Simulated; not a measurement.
# Bands of ZrO₂ along high-symmetry lines

ZrO₂, tetragonal, space group P4₂/nmc (No. 137); a = 3.596 Å and c = 5.177 Å. These bands were taken from a PBE calculation by the program (a plane-wave cutoff of 420 eV and 6 × 6 × 4 k-points). Dots are the computed points. Zero is the top of the valence band.

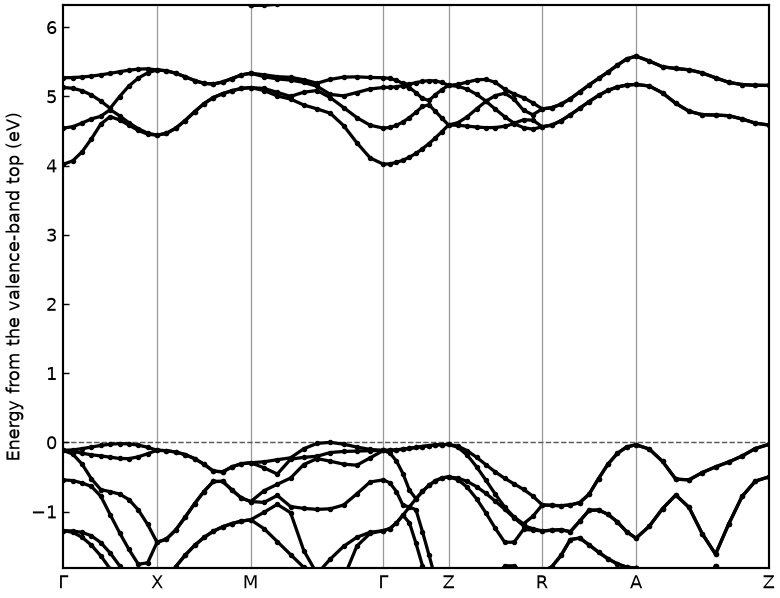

**Where on the path does the valence band peak?** Between Γ and M (about 40 % of the way from Γ).

**Where is the bottom of the conduction band?** At Γ.

**Is the gap on this path direct, and how large is it?** Indirect, 4.02 eV; the smallest vertical gap is 4.13 eV.

PBE as a rule gives too small a gap, so the measured one is probably larger.

Cost of the run (SCF and bands, PBE, ZrO2, 6 atoms, k-mesh 6×6×4, cutoff 420 eV): 3.4 s of wall time on 1 × NVIDIA H100 80GB HBM3 (shared by up to 3 runs) with 4 threads of AMD EPYC 7R13 (Zen 3), shared host.
